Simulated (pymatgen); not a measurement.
# VOF₂: X-ray and neutron lines compared

VOF₂ in the monoclinic space group C2, a = 10.115 Å, b = 3.732 Å, c = 3.085 Å and β = 107.0° (computed by DFT). The two patterns below are simulations from the same structure, for Fe Kα radiation (1.9373 Å) and neutrons of 1.622 Å (without magnetic scattering). The axis d doesn’t depend on the wavelength, so lines of the same planes stand at the same place.

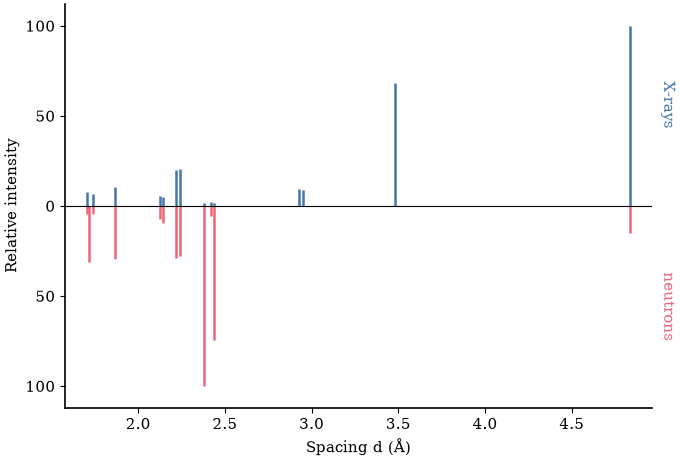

In the range that both cover, (200) (d = 4.836 Å) is the strongest line with X-rays and (111̄) (d = 2.378 Å) with neutrons. (111̄) goes from 2 % with X-rays to 100 % with neutrons. (200) goes from 100 % with X-rays to 15 % with neutrons. X-rays scatter from electrons, so V with 23 of them outweighs O with 8, and the atoms' scattering falls off towards small d. Neutrons scatter from nuclei, without such a fall-off, and with scattering lengths that have nothing to do with the number of electrons: −0.4 fm for V, 5.7 fm for F and 5.8 fm for O. The negative sign of V means a phase opposite to that of the other nuclei. The X-ray pattern was computed with B factors of 1.5 to 2.1 Å², the neutron pattern with the atoms at rest. Both patterns are scaled to their strongest line in the range shown; lines under about 2 % are missing. Whether VOF₂ takes this structure at room conditions isn't tested here.

Measured cost of the runs behind these results (pymatgen, VOF2), all on 1 thread of Arm Neoverse V2, shared host:

| run | wall time |
| --- | --- |
| X-ray powder pattern | 1.2 s |
| neutron powder pattern | 1.2 s |
